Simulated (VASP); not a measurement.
# Density of states of HfN

HfN in the cubic space group Fm3̄m, a = 4.504 Å. Calculated in VASP with the PBE-D3(BJ) functional (13 × 13 × 13 k-points). The cell was relaxed with PBE-D3(BJ). Zero is the Fermi level.

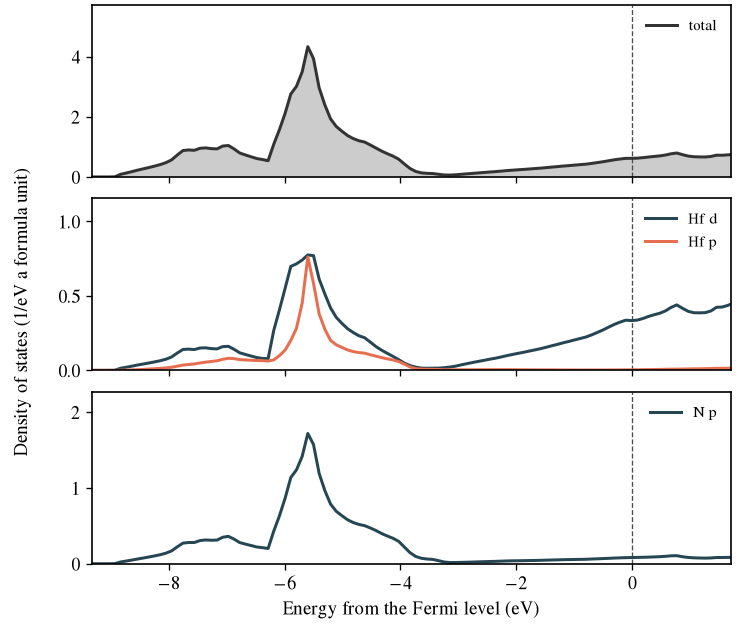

The density of states at the Fermi level is 0.62 per eV and formula unit; within 0.3 eV of it the states are mostly Hf d (about 55 %), then N p (15 %). The filled states reach without a break from zero down to about −8.8 eV and hold 7 electrons a formula unit; taken together they are a mix of N p (35 %) and Hf d (25 %). The uppermost eV alone is mostly Hf d (about 55 %), then N p (15 %). The run's other 8 electrons a formula unit lie deeper. Shares are parts of the total, and like the curves by orbital they count only what lies inside spheres round the atoms. No spin–orbit coupling is included, which for Hf changes the states noticeably.

Measured cost: 18 s on 2 MPI ranks of Intel Xeon Platinum 8488C (Sapphire Rapids), shared host (VASP, SCF and DOS, PBE+D3(BJ), HfN, 2 atoms, k-mesh 13×13×13, cutoff 520 eV).
